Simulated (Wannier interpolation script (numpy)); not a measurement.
# How Au turns charge current into spin current

Au in the cubic space group Im3̄m, a = 3.315 Å. Bands with spin–orbit coupling from PBE in the unnamed code were turned into Wannier functions on 6 × 6 × 6 k-points and interpolated to 132 × 132 × 132 for the sum, with Fermi occupations at 300 K. σ^z_xy is the flow along x of spin along z, driven by a field along y. Values are in (ħ/e) S/cm and double in the other common unit, ħ/2e. In this cubic crystal one number holds for every such set of perpendicular axes, up to the sign.

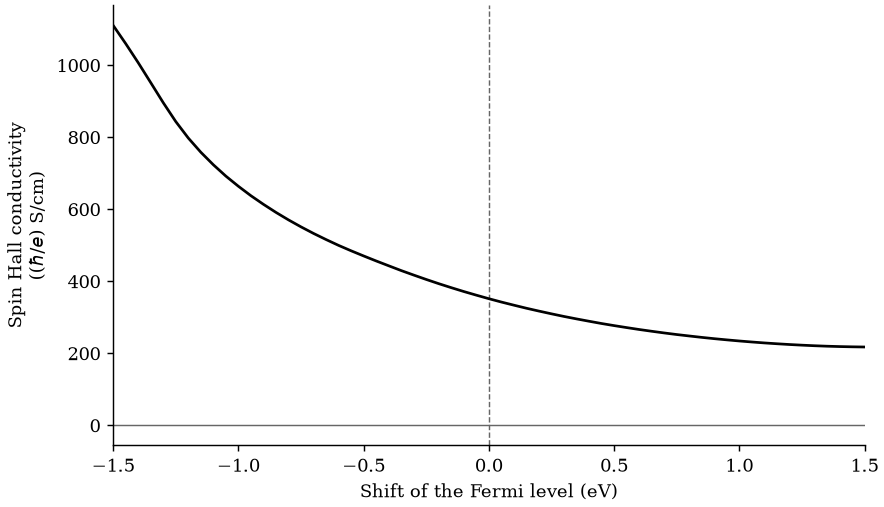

At the Fermi level the spin Hall conductivity is 352 (ħ/e) S/cm. Within 0.1 eV to either side it stays between 334 and 372 (ħ/e) S/cm. Over the range shown the sign stays the same. The curve lies farthest from zero at −1.50 eV, the edge of the range, with 1110 (ħ/e) S/cm. Quantum ESPRESSO, with its own potentials, gives 342 (ħ/e) S/cm for the same cell. Across the transition series the intrinsic value tends to be negative up to about half filling of the d shell and positive beyond. Au, with 11 valence electrons, follows that rule. Moving along the axis means filling or emptying the same bands, so it only hints at what an alloy would do. Impurity scattering (skew scattering, side jump) isn't included. This is not the usual form of Au, which has the space group Fm3̄m.

Unless a measurement is named, the values are calculated.

Measured cost: 57 s on 2 threads of Arm Neoverse V1, shared host (Wannier interpolation script, sums over meshes up to 132×132×132, PBE, spin-orbit, Au, 1 atom, k-mesh 6×6×6, cutoff 420 eV). The earlier runs whose files it reads are not counted.
